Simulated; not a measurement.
# Atomic motion in the optical modes of CdCl₂

CdCl₂ (space group P4̄m2, No. 115); a = 3.986 Å and c = 5.658 Å. The arrows show how the atoms move in two of the vibrations at the zone centre; half a period later all arrows turn round. Modes computed with PBEsol by linear response (a plane-wave cutoff of 420 eV and 6 × 6 × 4 k-points), at the computed lattice constants.

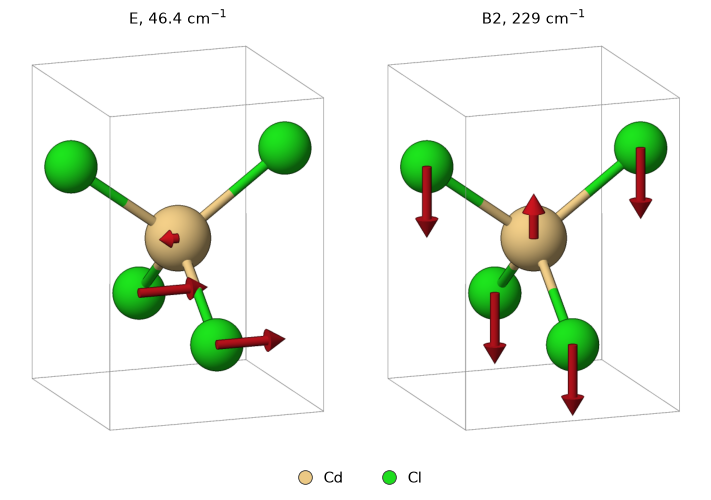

The E mode at 46.4 cm⁻¹ is twofold, so the motion can also point elsewhere; in it Cl has 81 % of the kinetic energy. It absorbs infrared light. The B2 mode at 229 cm⁻¹: Cl has 61 % of the kinetic energy. For polar vibrations these are the transverse frequencies; the longitudinal partner, which the crystal's own electric field lifts, lies higher.

CdCl₂ normally takes another structure (R3̄m). Its layers are held together partly by dispersion forces, which PBEsol leaves out, so spacings and soft modes between them are uncertain.

Cost of the run (DFPT phonons, PBEsol, CdCl2, 3 atoms, k-mesh 6×6×4, cutoff 420 eV): 64 s of wall time on 2 threads of Arm Neoverse V2, shared host.
